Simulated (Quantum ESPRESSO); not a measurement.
# Band structure of BaTiO₃

BaTiO₃, tetragonal, space group P4mm (No. 99), a = 4.000 Å and c = 4.018 Å. The plot shows bands computed with PBE in Quantum ESPRESSO (a plane-wave cutoff of 1034 eV). Dots are the computed points. Zero is the top of the valence band.

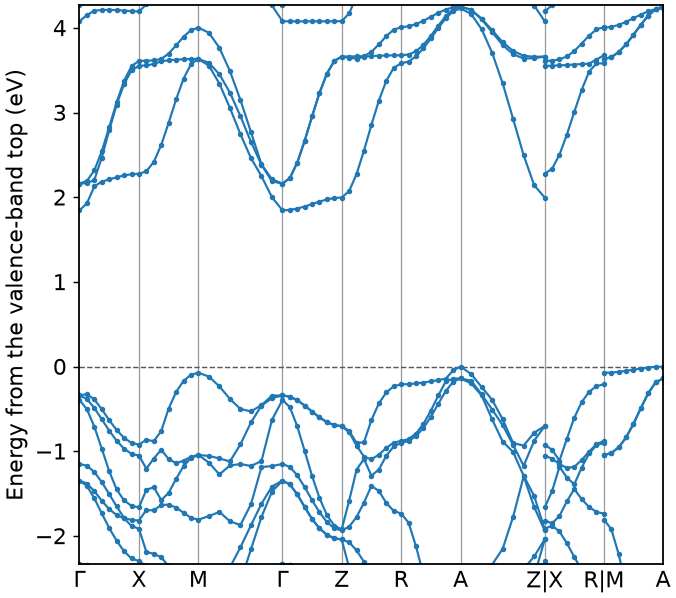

## Questions

1. Where on the path is the highest filled state?
2. Where does the lowest empty state lie?
3. Is the gap on this path direct, and how large is it?

## Answers

1. At A.
2. At Γ.
3. Indirect, 1.84 eV; the smallest vertical gap is 2.19 eV.

Gaps from PBE tend to fall short of measured ones, often by a third or more. Spin–orbit coupling isn't included.

Wall times in the study that this comes from, which may hold more runs than are used here (Quantum ESPRESSO's pw.x, PBE, BaTiO3, 5 atoms, cutoff 76 Ry), all on 4 MPI ranks of Arm Neoverse V2, shared host:

| run | k-mesh | wall time |
| --- | --- | --- |
| SCF | 6×6×6 | 23 s |
| bands at fixed density | – | 11 s |

Each time is that of one step. Some steps read the files of earlier runs, which need not all be listed here.

[This study's Quantum ESPRESSO runs used version 7.5.]
